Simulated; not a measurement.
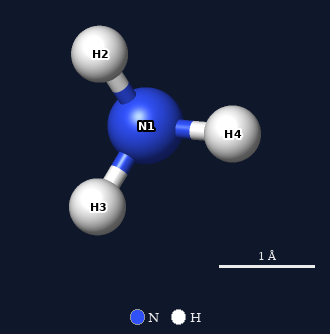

The structure as given in the input (ball-and-stick view, seen at a tilt; atoms are numbered from 1 in the order of the input). Bond lengths as drawn: H–N 1.01 Å.

# NH$_{3}$: geometry relaxation

NH$_{3}$, computed with RKS PBE0-D4/def2-TZVP.

Figures and captions count atoms from 1; the log counts them from 0 in places.

### What the program printed
```
Functional definition: PBE0
  name "PBE0"
  cite "Adamo & Barone, J. Chem. Phys. 110, 6158 (1999) doi:10.1063/1.478522"
  cite "Perdew, Burke & Ernzerhof, Phys. Rev. Lett. 77, 3865 (1996) doi:10.1103/PhysRevLett.77.3865"
  parent pbe
  parameter a = 0.25
  parameter kappa = 0.804
  parameter beta = 0.06672455060314922
  exchange = (1 - a)*pbe_x(kappa = kappa, mu = beta*pi^2/3) + a*exact_x
  correlation = pbe_c(beta = beta)
287 factors; their error is unknown
mean field evaluation 1: about -1532.4551 eV, gradient 5.4e1 eV
mean field evaluation 2: about -1528.0165 eV, gradient 6.8e1 eV
mean field evaluation 4: about -1537.8008 eV, gradient 1.4e-1 eV
mean field evaluation 8: about -1537.7991 eV, gradient 2.2e-1 eV
mean field -1537.79916502 eV, -56.5130769566 hartree, gradient 2.9e-5 eV, S^2 0.000000; 0 other end points of the search recorded, 0 dependent functions left out
the calculation of the forces begins
reference -1537.79918132 eV, -56.5130775559 hartree; 5, 5 occupied and 44, 44 virtual orbitals, 287 factors
relax step   1: F+E_penalty+E_count = -1537.80827407 eV  Δ(F+E_penalty+E_count) = +0.000e0 eV  max|allowed force component| = 4.306e-2 eV/Å  Δτ_max = 0.0000 Å  (21 SCF iters, accepted)
these checks for a lower state are left out or cut short: starts, cluster_reference, orbital_swaps, neighbouring_geometries, increment
287 factors; their error is unknown
mean field evaluation 16: about -1537.8009 eV, gradient 7.2e-5 eV
mean field -1537.79926328 eV, -56.5130805678 hartree, gradient 8.6e-6 eV, S^2 0.000000; 0 other end points of the search recorded, 0 dependent functions left out
the calculation of the forces begins
reference -1537.79927958 eV, -56.5130811666 hartree; 5, 5 occupied and 44, 44 virtual orbitals, 287 factors
relax step   2: F+E_penalty+E_count = -1537.80837380 eV  Δ(F+E_penalty+E_count) = -9.973e-5 eV  max|allowed force component| = 3.441e-2 eV/Å  Δτ_max = 0.0015 Å  (25 SCF iters, accepted)
these checks for a lower state are left out or cut short: starts, cluster_reference, orbital_swaps, neighbouring_geometries, increment
287 factors; their error is unknown
mean field -1537.79919144 eV, -56.5130779275 hartree, gradient 8.6e-6 eV, S^2 0.000000; 0 other end points of the search recorded, 0 dependent functions left out
the calculation of the forces begins
reference -1537.79920771 eV, -56.5130785255 hartree; 5, 5 occupied and 44, 44 virtual orbitals, 287 factors
relax step   3: F+E_penalty+E_count = -1537.80831643 eV  Δ(F+E_penalty+E_count) = +5.736e-5 eV  max|allowed force component| = 6.557e-2 eV/Å  Δτ_max = 0.0041 Å  (26 SCF iters, rejected (line search))
these checks for a lower state are left out or cut short: starts, cluster_reference, orbital_swaps, neighbouring_geometries, increment
287 factors; their error is unknown
mean field evaluation 32: about -1537.7993 eV, gradient 4.9e-5 eV
mean field -1537.79931117 eV, -56.5130823277 hartree, gradient 8.6e-6 eV, S^2 0.000000; 0 other end points of the search recorded, 0 dependent functions left out
the calculation of the forces begins
reference -1537.79932745 eV, -56.5130829261 hartree; 5, 5 occupied and 44, 44 virtual orbitals, 287 factors
relax step   4: F+E_penalty+E_count = -1537.80842624 eV  Δ(F+E_penalty+E_count) = -5.244e-5 eV  max|allowed force component| = 4.207e-3 eV/Å  Δτ_max = 0.0020 Å  (26 SCF iters, accepted)
```

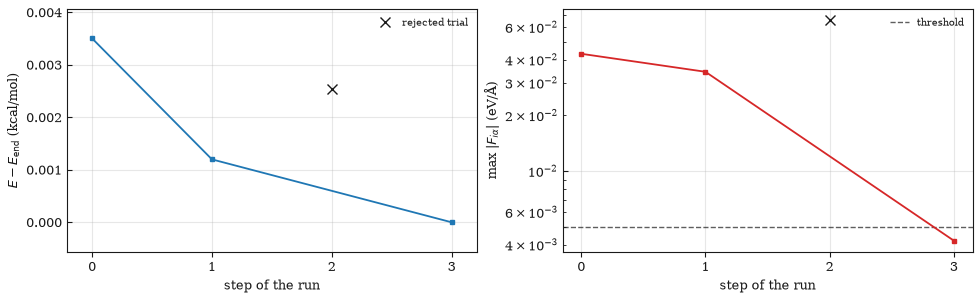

Progress of the relaxation, step by step (the first geometry is step 0 here and step 1 in the log). The atoms keep their places after the best rigid fit (all moves are under 0.005 Å). Over 3 geometry steps the energy falls by next to nothing (0.0 kcal/mol). The largest force component goes from 0.043 to 0.0042 eV/Å. The line search rejected the trial step at point 2 (counted from 0) and went back.

```
287 factors; their error is unknown
mean field -1537.79931117 eV, -56.5130823277 hartree, gradient 8.6e-6 eV, S^2 0.000000; 1 other end points of the search recorded, 0 dependent functions left out
the calculation of the forces begins
reference -1537.79932745 eV, -56.5130829261 hartree; 5, 5 occupied and 44, 44 virtual orbitals, 287 factors
Total energy: -1537.80844252 eV, -56.5134178985 hartree
Atom 0 at     0.092435    -0.300588    -2.627802 Å, force    -0.001208    -0.001560    -0.004207 eV/Å
Atom 1 at     1.011083    -0.552326    -2.284418 Å, force     0.000293     0.000539     0.001542 eV/Å
Atom 2 at    -0.026141     0.691062    -2.461164 Å, force     0.000377     0.000424     0.001543 eV/Å
Atom 3 at    -0.584052    -0.782601    -2.048787 Å, force     0.000538     0.000597     0.001122 eV/Å
Dipole moment:     0.038678     0.080703     0.340758 e Å
```

### Trajectory as extended XYZ (Å, eV, eV/Å), 4 frames, from step=1 to step=4
```
4
Properties=species:S:1:pos:R:3:forces:R:3 step=1 energy=-1537.80827
N     0.0925   -0.3000   -2.6243    0.0019  -0.0049  -0.0431
H     1.0125   -0.5526   -2.2857   -0.0126   0.0010   0.0147
H    -0.0260    0.6923   -2.4626   -0.0036  -0.0103   0.0164
H    -0.5857   -0.7841   -2.0495    0.0144   0.0141   0.0120
4
Properties=species:S:1:pos:R:3:forces:R:3 step=2 energy=-1537.80837
N     0.0925   -0.3002   -2.6258    0.0005  -0.0047  -0.0344
H     1.0117   -0.5525   -2.2851    0.0013  -0.0008   0.0111
H    -0.0261    0.6916   -2.4620   -0.0022   0.0032   0.0106
H    -0.5848   -0.7833   -2.0493    0.0004   0.0024   0.0127
4
Properties=species:S:1:pos:R:3:forces:R:3 step=3 energy=-1537.80832 accepted=F
N     0.0923   -0.3010   -2.6298   -0.0041   0.0065   0.0656
H     1.0115   -0.5524   -2.2838   -0.0418   0.0125  -0.0183
H    -0.0262    0.6916   -2.4606    0.0069  -0.0462  -0.0102
H    -0.5843   -0.7827   -2.0480    0.0390   0.0272  -0.0370
4
Properties=species:S:1:pos:R:3:forces:R:3 step=4 energy=-1537.80843
N     0.0924   -0.3006   -2.6278   -0.0012  -0.0016  -0.0042
H     1.0111   -0.5523   -2.2844    0.0003   0.0005   0.0015
H    -0.0261    0.6911   -2.4612    0.0004   0.0004   0.0015
H    -0.5841   -0.7826   -2.0488    0.0005   0.0006   0.0011
```

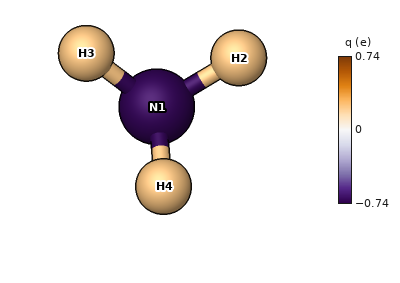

Mulliken charges, as the colour of each atom (ball-and-stick view, seen at a tilt; atoms are numbered from 1 in the order of the input; Mulliken charges depend strongly on the basis). By element: N −0.70 and H +0.23 e.

This output came from the following input.

### Input file
```yaml
crystal:
  periodic: [false, false, false]
  atoms:
    - {symbol: N, position_ang: [0.092545, -0.299985, -2.624317]}
    - {symbol: H, position_ang: [1.012490, -0.552631, -2.285668]}
    - {symbol: H, position_ang: [-0.025981, 0.692300, -2.462643]}
    - {symbol: H, position_ang: [-0.585729, -0.784137, -2.049543]}
basis:
  gaussian: {orbitals: def2-TZVP}
hamiltonian: {xc: pbe0, dispersion: d4}
relax: {f_tol: 0.005, max_steps: 200}
```

Launched with:
```bash
dft run in.yaml --threads 4 --pin off --events-out ev --progress --plain --max-ram 9574MiB
```

### Results in brief

```tsv
quantity	value
outcome	converged
total energy	−1537.8084 eV
mean-field energy	−1537.7993 eV
dispersion energy	−0.0091 eV
SCF solution under orbital rotations	stable
largest force (length of the vector) at the end	0.005 eV/Å
dipole moment	1.69 D
hardware	4 threads of Arm Neoverse V1, 23 GiB of memory available, shared host
wall time	0.96 s (CPU time 2.5 s)
peak memory	0.58 GiB
```
